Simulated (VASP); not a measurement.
# CoSi2: a series over U, part 3 of 3

Wanted: how far the results for CoSi2 hang on the Hubbard correction. The start is a cell from a database of measured crystal structures.

VASP 6.6.1, plane waves and PAW; the level of theory is named at each step.

Still holding for the runs below: The k-mesh is coarse for a metal. A U on the itinerant d states of such a compound is hard to justify; it moves the bands at the Fermi level.

So far. Step 8 (Series over U, start order fm, U 4 (run 2)): Energy at zero smearing: -37.67585 eV. Step 9 (Series over U, start order AFM, U 4 (run 2)): Energy at zero smearing: -37.67585 eV.

The database entry behind the starting cell differs from later determinations by our own check (0.1 to 0.3 % short, probably kX units), so it need not match the best structure at ambient conditions.

**10. Series over U, start order fm, U 5**

This step: LDA, DFT+U (Co d 5 eV), spin-polarised from a ferromagnetic start; plane waves and PAW (Co, Si) (VASP 6.6.1).

The input, INCAR:

```
SYSTEM = CoSi2
PREC = Accurate
ENCUT = 350
EDIFF = 1E-06
NELM = 150
ISMEAR = 0
SIGMA = 0.05
LREAL = .FALSE.
ALGO = Normal
GGA = CA
NBANDS = 26
ISPIN = 2
MAGMOM = 2 2 0 0 0 0
LDAU = .TRUE.
LDAUTYPE = 2
LDAUL = 2 -1
LDAUU = 5 0
LDAUJ = 0 0
LDAUPRINT = 1
LASPH = .TRUE.
LMAXMIX = 4
LORBIT = 11
LWAVE = .FALSE.
LCHARG = .FALSE.
AMIX = 0.2
BMIX = 1E-04
AMIX_MAG = 0.8
BMIX_MAG = 1E-04
NEDOS = 1200
```

The input, POSCAR:

```
CoSi2
1.0
    0.0000000000      2.6780000000      2.6780000000
    5.3560000000      0.0000000000      5.3560000000
    2.6780000000      2.6780000000      0.0000000000
Co Si
2 4
Direct
    0.0000000000      0.0000000000      0.0000000000
    0.0000000000      0.5000000000      0.0000000000
    0.7500000000      0.3750000000      0.7500000000
    0.7500000000      0.8750000000      0.7500000000
    0.2500000000      0.1250000000      0.2500000000
    0.2500000000      0.6250000000      0.2500000000
```

The input, KPOINTS:

```
Automatic mesh
0
Gamma
6 6 6
0 0 0
```

The projector-augmented-wave data sets are Co and Si (LDA family, release 64).

On the command line:

```console
mpirun -np 1 vasp_std
```

Output:

```text
[... set-up lines as in an earlier step ...]
 entering main loop
       N       E                     dE             d eps       ncg     rms          rms(c)
DAV:   1     0.159310502899E+03    0.15931E+03   -0.10956E+04  3328   0.971E+02
DAV:   2    -0.245240501266E+02   -0.18383E+03   -0.17315E+03  3386   0.244E+02
DAV:   3    -0.352876581982E+02   -0.10764E+02   -0.10424E+02  4222   0.721E+01
DAV:   4    -0.355675502546E+02   -0.27989E+00   -0.27875E+00  4206   0.113E+01
[...]
DAV:  18    -0.351807316992E+02   -0.23684E-05   -0.84412E-07  1922   0.126E-02    0.730E-03
DAV:  19    -0.351807330921E+02   -0.13929E-05   -0.36663E-06  3450   0.235E-02    0.389E-03
DAV:  20    -0.351807335941E+02   -0.50201E-06   -0.11901E-06  2254   0.124E-02
   1 F= -.35180734E+02 E0= -.35179952E+02  d E =-.156417E-02  mag=     0.0002
```

Elapsed: 49 s, on 1 MPI rank of AMD EPYC 9R45, shared host; peak memory 0.16 GiB.

From OUTCAR (step 10):

```text
  Total       -7.0295087     -7.0295087     -7.0295087     -0.1137989     -0.1137989      0.1137989
  in kB     -146.6033339   -146.6033339   -146.6033339     -2.3733231     -2.3733231      2.3733231
  external PRESSURE =    -146.6033339 kB  Pullay stress =       0.0000000 kB

 POSITION                                       TOTAL-FORCE (eV/Angst)
 -----------------------------------------------------------------------------------
      0.00000      0.00000      0.00000         0.000000      0.000000      0.000000
      2.67800      0.00000      2.67800         0.000000      0.000000      0.000000
      4.01700      4.01700      4.01700        -0.016971      0.016971     -0.016971
      6.69500      4.01700      6.69500        -0.016971      0.016971     -0.016971
      1.33900      1.33900      1.33900         0.016971     -0.016971      0.016971
      4.01700      1.33900      4.01700         0.016971     -0.016971      0.016971
 -----------------------------------------------------------------------------------
    total drift:                               -0.000000     -0.000000      0.000000

  FREE ENERGIE OF THE ION-ELECTRON SYSTEM (eV)
  ---------------------------------------------------
  free  energy   TOTEN  =       -35.1807335941 eV

  energy  without entropy=      -35.1791694247  energy(sigma->0) =      -35.17995151

[... 3 parts as in an earlier step ...]

[... 1 further part left out ...]
[key lines of the parts left out:]
E-fermi :   9.7680
```

The density of states has structure finer than the step of the table below, so its rows give means over 2 eV, whole bins alone (the curve runs from -12.0 to 7.93 eV). Peaks (eV: height): total -3.8: 8.49, -2.1: 16.7, -1.4: 8.21, 5.2: 7.59; Co s -10.3: 0.318, -4.8: 0.363, -1.4: 0.333, 5.2: 0.367; Co p -1.4: 0.447, -0.8: 0.591, -0.2: 0.710, 4.4: 0.414; Co d -3.8: 4.08, -2.1: 14.5, -1.5: 4.83, -1.4: 5.26; Si s -8.4: 1.27, -7.6: 1.11, -7.0: 1.22, 2.4: 1.09.

Means over bins of 0.082 eV. Table of density of states by energy, zero at the Fermi level; means over each step; values in states/eV/cell:

| energy (eV) | total | Co s | Co p | Co d | Si s | Si p |
| --- | --- | --- | --- | --- | --- | --- |
| -10 | 1.06 | 0.0992 | 0.0491 | 0.0195 | 0.356 | 0.0501 |
| -8 | 1.64 | 0.0385 | 0.113 | 0.134 | 0.566 | 0.0922 |
| -6 | 1.57 | 0.0645 | 0.0546 | 0.334 | 0.237 | 0.234 |
| -4 | 4.27 | 0.113 | 0.137 | 1.84 | 0.0633 | 0.762 |
| -2 | 6.22 | 0.121 | 0.136 | 4.72 | 0.0262 | 0.335 |
| 0 | 2.36 | 0.0235 | 0.266 | 0.984 | 0.0500 | 0.363 |
| 2 | 2.20 | 0.0170 | 0.0837 | 0.775 | 0.354 | 0.249 |
| 4 | 2.73 | 0.0709 | 0.0879 | 0.627 | 0.188 | 0.500 |
| 6 | 2.63 | 0.0802 | 0.0990 | 0.332 | 0.138 | 0.634 |

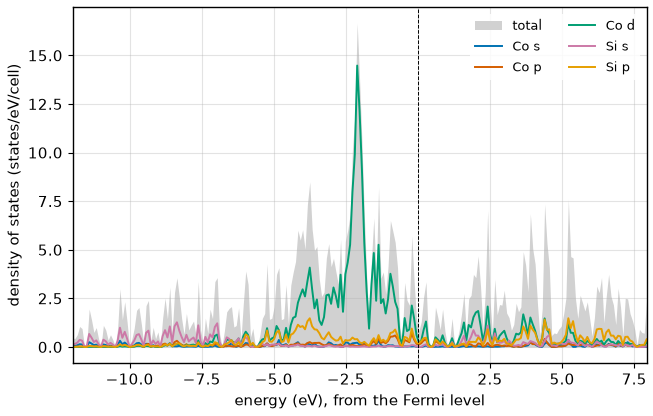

Density of states against energy.

Energy at zero smearing: -35.17995 eV.

**11. Series over U, start order AFM, U 5**

This step: LDA, DFT+U (Co d 5 eV), spin-polarised from an antiferromagnetic start; plane waves and PAW (Co, Si) (VASP 6.6.1).

INCAR, as its differences from that of step 10:

```diff
@@ -12,3 +12,3 @@
 ISPIN = 2
-MAGMOM = 2 2 0 0 0 0
+MAGMOM = 2 -2 0 0 0 0
 LDAU = .TRUE.
```

POSCAR is that of step 10.

KPOINTS is that of step 10.

On the command line:

```console
mpirun -np 1 vasp_std
```

Output:

```text
[... set-up lines as in an earlier step ...]
 entering main loop
       N       E                     dE             d eps       ncg     rms          rms(c)
DAV:   1     0.159496704402E+03    0.15950E+03   -0.10887E+04  3336   0.969E+02
DAV:   2    -0.246847545186E+02   -0.18418E+03   -0.17309E+03  3416   0.244E+02
DAV:   3    -0.355612280393E+02   -0.10876E+02   -0.10536E+02  4216   0.731E+01
DAV:   4    -0.358442885069E+02   -0.28306E+00   -0.28196E+00  4204   0.114E+01
[...]
DAV:  17    -0.351807309739E+02   -0.40135E-05   -0.14981E-05  5006   0.574E-02    0.851E-03
DAV:  18    -0.351807331242E+02   -0.21503E-05   -0.22861E-06  2536   0.337E-02    0.307E-03
DAV:  19    -0.351807333978E+02   -0.27353E-06   -0.17260E-06  2224   0.147E-02
   1 F= -.35180733E+02 E0= -.35179951E+02  d E =-.156519E-02  mag=    -0.0000
```

Elapsed: 49 s, on 1 MPI rank; peak memory 0.16 GiB.

OUTCAR, selected parts (step 11):

```text
  Total       -7.0243958     -7.0243958     -7.0243958     -0.1140236     -0.1140236      0.1140236
  in kB     -146.4967024   -146.4967024   -146.4967024     -2.3780107     -2.3780107      2.3780107
  external PRESSURE =    -146.4967024 kB  Pullay stress =       0.0000000 kB

 POSITION                                       TOTAL-FORCE (eV/Angst)
 -----------------------------------------------------------------------------------
      0.00000      0.00000      0.00000        -0.000000      0.000000      0.000000
      2.67800      0.00000      2.67800        -0.000000      0.000000     -0.000000
      4.01700      4.01700      4.01700        -0.016950      0.016950     -0.016950
      6.69500      4.01700      6.69500        -0.016950      0.016950     -0.016950
      1.33900      1.33900      1.33900         0.016950     -0.016950      0.016950
      4.01700      1.33900      4.01700         0.016950     -0.016950      0.016950
 -----------------------------------------------------------------------------------
    total drift:                               -0.000000     -0.000000      0.000000

  FREE ENERGIE OF THE ION-ELECTRON SYSTEM (eV)
  ---------------------------------------------------
  free  energy   TOTEN  =       -35.1807333978 eV

  energy  without entropy=      -35.1791682100  energy(sigma->0) =      -35.17995080

 magnetization (x)
# of ion       s       p       d       tot
------------------------------------------
    1        0.000   0.000   0.000   0.000
    2       -0.000  -0.000  -0.000  -0.000
    3       -0.000  -0.000   0.000  -0.000
    4        0.000   0.000   0.000   0.000
    5        0.000   0.000   0.000   0.000
    6       -0.000  -0.000   0.000  -0.000
--------------------------------------------------
tot          0.000   0.000   0.000   0.000

[... 2 parts as in an earlier step ...]

[... 1 further part left out ...]
[key lines of the parts left out:]
E-fermi :   9.7681
```

The density of states has structure finer than the step of the table below, so its rows give means over 1 eV, whole bins alone (the curve runs from -12.0 to 7.93 eV). Peaks (eV: height): total -3.8: 8.49, -2.1: 16.6, -1.4: 8.21, 5.2: 7.58; Co s -10.3: 0.318, -4.8: 0.363, -1.4: 0.334, 5.2: 0.367; Co p -1.4: 0.447, -0.8: 0.591, -0.2: 0.710, 4.4: 0.414; Co d -3.8: 4.09, -2.1: 14.5, -1.5: 4.84, -1.4: 5.26; Si s -8.4: 1.27, -7.6: 1.11, -7.0: 1.22, 2.4: 1.09.

Means over bins of 0.082 eV. Density of states against energy, zero at the Fermi level; means over each step; values in states/eV/cell:

| energy (eV) | total | Co s | Co p | Co d | Si s | Si p |
| --- | --- | --- | --- | --- | --- | --- |
| -11 | 0.736 | 0.0886 | 0.0229 | 0.00346 | 0.251 | 0.0241 |
| -10 | 1.29 | 0.129 | 0.0541 | 0.0248 | 0.428 | 0.0634 |
| -9 | 1.35 | 0.0780 | 0.0882 | 0.0455 | 0.472 | 0.0666 |
| -8 | 1.70 | 0.0265 | 0.132 | 0.115 | 0.593 | 0.0954 |
| -7 | 1.51 | 0.0320 | 0.0681 | 0.254 | 0.456 | 0.118 |
| -6 | 1.45 | 0.0726 | 0.0442 | 0.298 | 0.217 | 0.222 |
| -5 | 2.23 | 0.106 | 0.0847 | 0.576 | 0.104 | 0.435 |
| -4 | 5.30 | 0.113 | 0.156 | 2.36 | 0.0592 | 0.968 |
| -3 | 4.01 | 0.0840 | 0.103 | 2.36 | 0.0333 | 0.482 |
| -2 | 8.11 | 0.143 | 0.0988 | 6.60 | 0.0216 | 0.298 |
| -1 | 4.24 | 0.0749 | 0.326 | 2.45 | 0.0339 | 0.456 |
| 0 | 2.16 | 0.0226 | 0.263 | 0.824 | 0.0443 | 0.355 |
| 1 | 0.926 | 0.00786 | 0.115 | 0.273 | 0.0848 | 0.147 |
| 2 | 3.01 | 0.0222 | 0.100 | 1.15 | 0.500 | 0.301 |
| 3 | 1.90 | 0.0330 | 0.0548 | 0.493 | 0.244 | 0.275 |
| 4 | 3.87 | 0.0936 | 0.136 | 0.912 | 0.196 | 0.710 |
| 5 | 2.68 | 0.0811 | 0.0724 | 0.424 | 0.205 | 0.611 |
| 6 | 2.12 | 0.0633 | 0.0971 | 0.246 | 0.124 | 0.522 |
| 7 | 2.11 | 0.0897 | 0.0917 | 0.204 | 0.0932 | 0.495 |

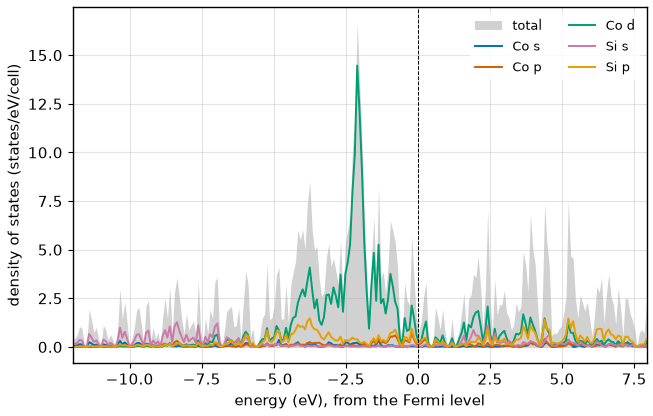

Density of states against energy.

Energy at zero smearing: -35.17995 eV.

**12. Summary**

This step: DFT+U series, LDA; plane waves and PAW (VASP 6.6.1).

Derived from the runs above.

Energies at different U are not comparable. U series, by row:

| U (eV) | J (eV) | LDAUTYPE | start | energy (eV/atom) | mean moment (μB) | gap on the mesh (eV) | pressure (GPa) |
| --- | --- | --- | --- | --- | --- | --- | --- |
| 0 | 0 | - | fm | -7.294 | 0 | 0 | -8.484 |
| 0 | 0 | - | afm | -7.294 | 0 | 0 | -8.502 |
| 3 | 0 | 2 | fm | -6.421 | 0 | 0 | -12.01 |
| 3 | 0 | 2 | afm | -6.421 | 0 | 0 | -12.01 |
| 4 | 0 | 2 | fm | -6.139 | 0 | 0 | -13.31 |
| 4 | 0 | 2 | afm | -6.139 | 0 | 0 | -13.27 |
| 4 | 0.5 | 1 | fm | -6.279 | 0 | 0 | -12.62 |
| 4 | 0.5 | 1 | afm | -6.279 | 0 | 0 | -12.64 |
| 5 | 0 | 2 | fm | -5.863 | 0 | 0 | -14.66 |
| 5 | 0 | 2 | afm | -5.863 | 0 | 0 | -14.65 |

**13. Outcome**

- U = 0 eV, J = 0 eV, fm start: mean size of the moments 0.00 μB
- U = 0 eV, J = 0 eV, afm start: mean size of the moments 0.00 μB
- U = 3 eV, J = 0 eV, fm start: mean size of the moments 0.00 μB
- U = 3 eV, J = 0 eV, afm start: mean size of the moments 0.00 μB
- U = 4 eV, J = 0 eV, fm start: mean size of the moments 0.00 μB
- U = 4 eV, J = 0 eV, afm start: mean size of the moments 0.00 μB
- U = 4 eV, J = 0.5 eV, fm start: mean size of the moments 0.00 μB
- U = 4 eV, J = 0.5 eV, afm start: mean size of the moments 0.00 μB
- U = 5 eV, J = 0 eV, fm start: mean size of the moments 0.00 μB
- U = 5 eV, J = 0 eV, afm start: mean size of the moments 0.00 μB

In words: For the ferromagnetic start without J, from U = 0 to 5 eV the mean moment goes from 0.00 to 0.00 μB, the cell stays metallic, and the pressure goes from -8.5 to -14.7 GPa. A jump between neighbouring rows can also mean that the runs ended in different spin or orbital states. U acts inside the PAW spheres, so the same number means something else in a code with other projectors.

[Lines on the potential files, build, host, timing and source positions are cut from VASP's logs without a mark.]

[Logs are printed without paths, hosts, clocks, repeated set-up lines and the standing remarks that a program may print on its own settings, such as how far it seeks lower states.]

[Hosts, paths, dates, database ids (printed as entryN), source tags and the programs' standing remarks are cut or masked in the printed files.]

[Runs that stopped without an error message from VASP are left out.]

[In band tables of VASP the shares of atoms and orbitals are scaled to a sum of 1 inside the atoms' spheres.]
